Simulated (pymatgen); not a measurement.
# PbO₂ seen with X-rays and with neutrons

PbO₂, orthorhombic, space group Pbcn (No. 60); a = 4.948 Å, b = 5.951 Å and c = 5.497 Å. Both patterns were computed from this one structure by kinematic theory, for Mo Kα radiation (0.7107 Å) and neutrons of 1.622 Å (nuclear scattering alone). The axis Q = 4π sin θ/λ doesn’t depend on the wavelength, so lines of the same planes stand at the same place.

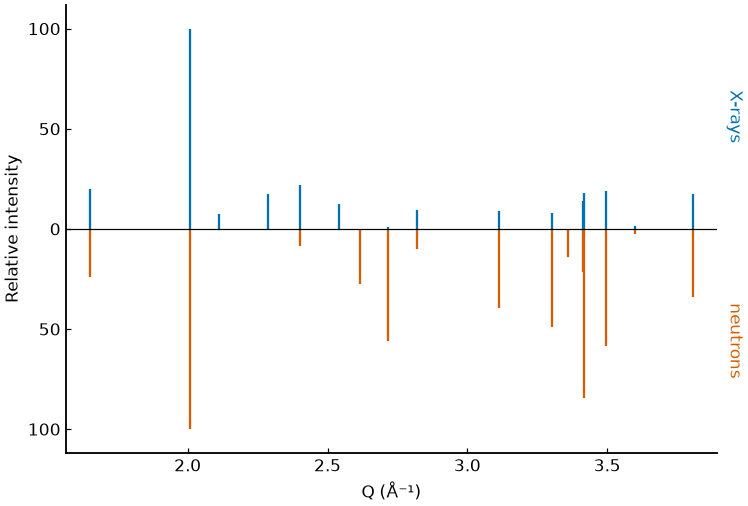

(111), at d = 3.128 Å, is the strongest line with both in the range shown. (202) goes from 18 % with X-rays to 85 % with neutrons. X-rays scatter from electrons, so Pb with 82 of them outweighs O with 8, and the atoms' scattering falls off towards high Q. Neutrons scatter from nuclei, without such a fall-off, and with scattering lengths that have nothing to do with the number of electrons: 9.4 fm for Pb and 5.8 fm for O. The X-ray pattern was computed with B factors of 0.7 to 1.7 Å², the neutron pattern with the atoms at rest. Both patterns are scaled to their strongest line in the range shown; lines under about 2 % are missing.

Run times and hardware (pymatgen, PbO2), all on 1 thread of Arm Neoverse N1, shared host:

| run | wall time |
| --- | --- |
| X-ray powder pattern | 2.7 s |
| neutron powder pattern | 2.7 s |
